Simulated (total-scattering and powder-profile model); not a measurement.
# Lines and peaks in the powder pattern of SrCo₂As₂

SrCo₂As₂, tetragonal, space group I4/mmm (No. 139), with a = 3.982 Å and c = 11.449 Å (computed by DFT). The scan is simulated, not measured: kinematic lines for neutrons of 1.909 Å (nuclear scattering alone), an instrument's peak width, crystallites of 40 nm and a microstrain of 0.05 %, a background and counting noise; each point is the mean of three steps.

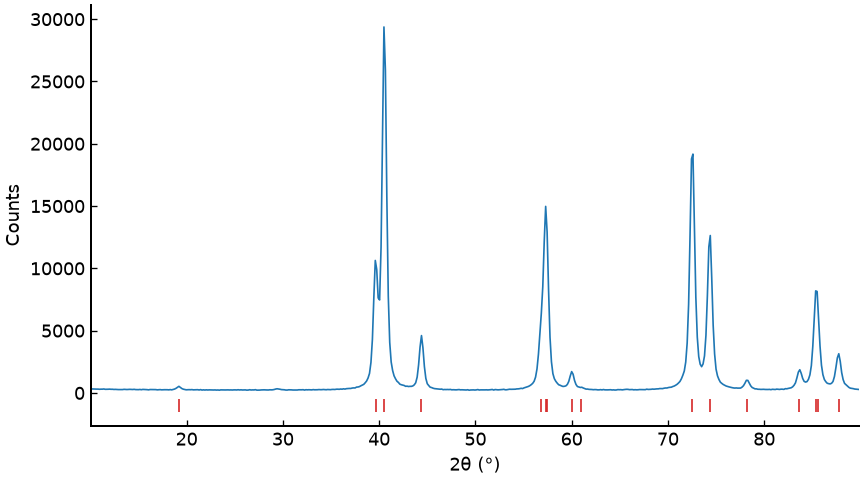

The ticks mark the lines that reach 0.4 % of the strongest. Of the 14 that reach 3 % of the strongest, 11 form maxima of their own and three merge with neighbours. The highest peak, at 40.53°, is (103) with d = 2.755 Å.
